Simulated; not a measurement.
# Dielectric function of LiTaO₃

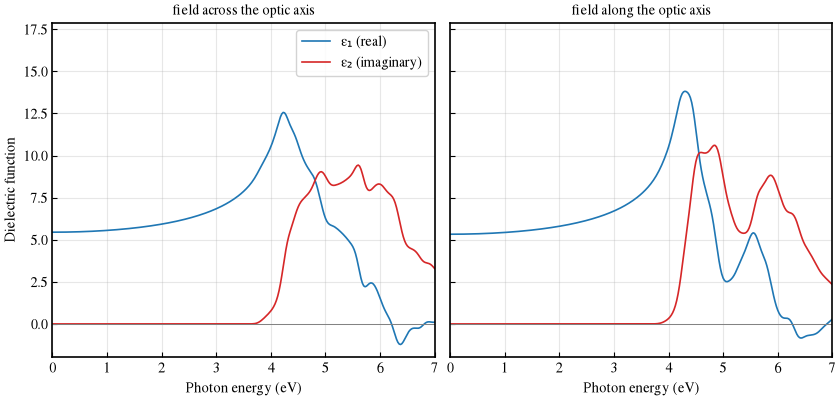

LiTaO₃, trigonal, space group R3c (No. 161); a = 5.154 Å and c = 13.783 Å. The response was computed with LDA, from independent transitions between the bands, on a mesh of 6 × 6 × 6 k-points with the bands interpolated in between, with Gaussian lines of 0.17 eV full width.

The curve of ε₁ starts from ε∞ = 5.45 with the field across the optic axis, which gives a refractive index of 2.33 for light well below the gap. ε₂ is largest at 5.6 eV (9.43) and almost as large at 4.9 eV. ε₁ dips below zero between 6.2 and 6.8 eV. With the field along the optic axis, ε₁ starts from 5.33 (an index of 2.31). ε₂ is largest at 4.8 eV, where it reaches 10.6, with a further clear peak at 5.9 eV. ε₁ dips below zero between 6.3 and 6.9 eV. The smallest vertical gap is 3.80 eV; what little ε₂ shows below it comes from the line width.

The attraction between electron and hole is left out; it would move strength to lower energies. Local fields are left out too. The gap of LDA is as a rule too small: direct transitions that show just above it here may need more energy in the real crystal. Spin–orbit coupling, sizeable for Ta, isn't included.

Cost of the run (SCF, optical response and bands, LDA, LiTaO3, 10 atoms, k-mesh 5×5×5, cutoff 420 eV, dense mesh 6×6×6): 50 s of wall time on 4 threads of Arm Neoverse V1, shared host.
